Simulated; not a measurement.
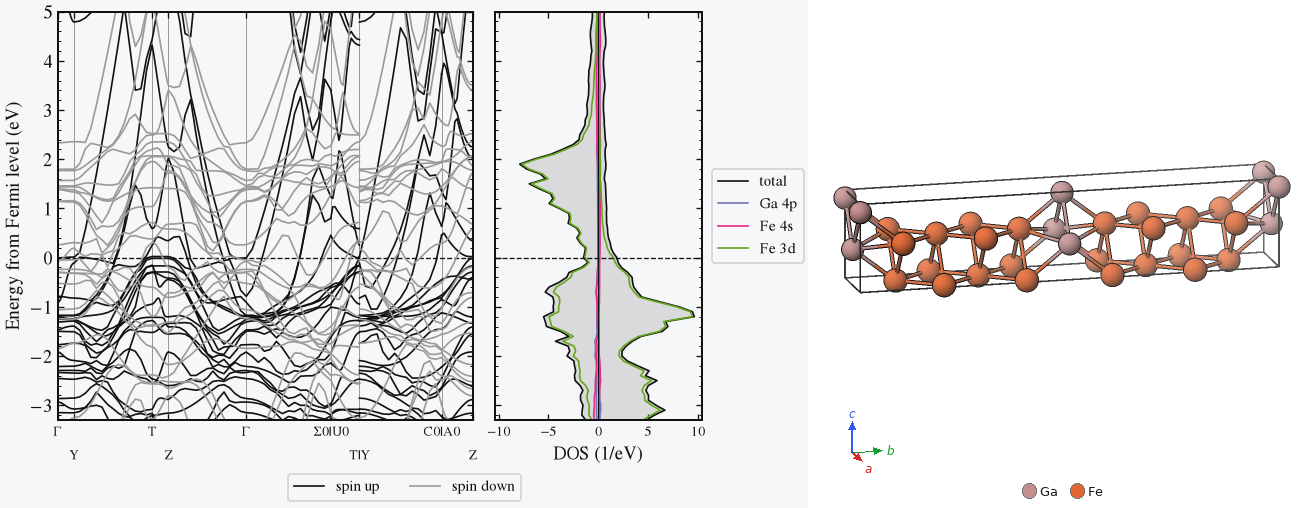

Band structure and density of states, beside the structure. Energies are counted from the Fermi level. The partial curves are projected on Löwdin-orthogonalised atomic shells. Spin-down states are drawn negative.

This input was run:

```
crystal:
  lattice:
    - [0.0, 9.9995931181, 2.1040279517]
    - [1.4463233764, 0.0, 2.1040279517]
    - [1.4463233764, 9.9995931181, 0.0]
  atoms:
    - { symbol: Ga, position: [0.9061573908, 0.9061573908, 0.0938426092] }
    - { symbol: Fe, position: [0.4213343774, 0.6259640132, 0.3740359868], spin: 2.43 }
    - { symbol: Fe, position: [0.8251059212, 0.2253196364, 0.7746803636], spin: 2.71 }
    - { symbol: Fe, position: [0.2253196364, 0.8251059212, 0.1748940788], spin: 2.71 }
    - { symbol: Fe, position: [0.6259640132, 0.4213343774, 0.5786656226], spin: 2.43 }
basis:
  ecutwfc: 420
kpoints:
  mp_grid: { grid: [16, 16, 16] }
  band_path:
    path:
      - [[0.0, 0.0, 0.0], [0.5, 0.0, 0.5], [1.0, 0.5, 0.5], [0.5, 0.5, 0.0], [0.0, 0.0, 0.0], [0.0, 0.37336212, 0.37336212]]
      - [[1.0, 0.62663788, 0.62663788], [1.0, 0.5, 0.5]]
      - [[0.5, 0.0, 0.5], [0.5, 0.36290201, 0.86290201]]
      - [[0.5, 0.63709799, 0.13709799], [0.5, 0.5, 0.0]]
    npoints: 14
hamiltonian:
  xc: pbe
scf:
  occupations: { method: gaussian, width: 0.1 }
  n_extra_bands: 12
output:
  forces: true
  stress: true
  eigenvalues: true
  populations: true
  dos: { projected: true, de: 0.02, nscf_kmesh: { grid: [20, 20, 20] } }
  bader: true
  write_density: true
  write_potential: true
  elf: true
  volumetric_format: npy
magnetization:
  spin_polarized: true
checkpoint:
  read: start.run
  write: ck
  compress: false
  write_wavefunctions: false
  write_every: 100000
```

Command:
```bash
dft run input.yaml --threads 4 --pin off --max-ram 8192MiB --backend cpu --events-out ev --progress --plain --runs-dir out
```

### Metal, semiconductor or insulator?

A metal: bands cross the Fermi level along this path.

### Is the cell magnetic? Give the net moment.

The two spin channels differ: the cell has a net moment of 9.1 μB, with spin up in the majority.

### What carries the states at the Fermi level?

By projected weight, the states within 0.3 eV of the Fermi level are Fe 3d (90 %).

Timing: the run behind this (5 atoms in its input, 2 SCF iterations) took 2.1 min of wall time on 4 threads of Intel Xeon 6975P-C (Granite Rapids), with a peak memory of 3 GiB. The host was shared with other jobs. The program was a development build.
